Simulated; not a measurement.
# Li on the Mg site in LiMgVO₄: how the atoms around it move

Li on the Mg site in LiMgVO₄, a crystal with space group Cmcm: neutral, in a supercell of 56 atoms whose total spin moment was set to 1 μB. The atoms were relaxed with PBEsol.

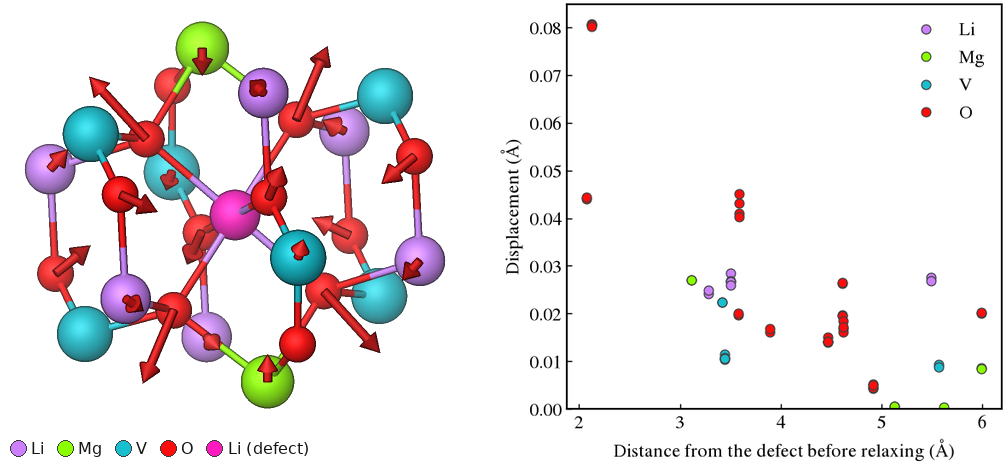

Left: the surroundings of the defect before relaxing, with arrows 19 times as long as the displacements. Right: how far each other atom moves.

The nearest neighbours of the Li atom are six O. Their distance from it grows from 2.11 to 2.17 Å on average. The largest displacement of another atom is 0.08 Å; beyond 4.2 Å, half the shortest distance between a defect and its periodic image, no atom moves by more than 0.03 Å.

Measured cost: 2.2 min on 4 threads of Arm Neoverse V1, shared host (relaxation of atoms, PBEsol, spin-polarised, Li9Mg7V8O32, 56 atoms, k-mesh 1×1×1, cutoff 420 eV).
